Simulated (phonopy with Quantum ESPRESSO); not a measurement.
# How the atoms of Cl₂ vibrate

Cl₂ in the orthorhombic space group Cmce; a = 6.169 Å, b = 3.713 Å and c = 7.794 Å. Drawn are two of the zone-centre modes. The arrows give direction and relative size of each atom's displacement. Modes computed with LDA in Quantum ESPRESSO and phonopy by finite displacements in a 1 × 1 × 1 supercell (8 × 8 × 4 k-points for the unit cell).

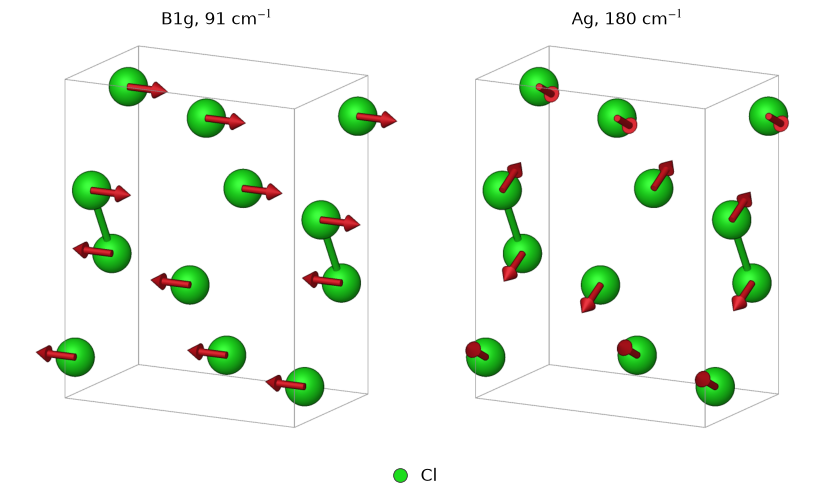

- The B1g mode at 91 cm⁻¹.
- The Ag mode at 180 cm⁻¹.

The run (Quantum ESPRESSO, forces on displaced supercells, LDA, Cl, 4 atoms, k-mesh 8×8×4, supercell 1×1×1) took 2 min on 2 threads of Intel Xeon 6975P-C (Granite Rapids), shared host.

[This study's Quantum ESPRESSO runs used version 7.5.]
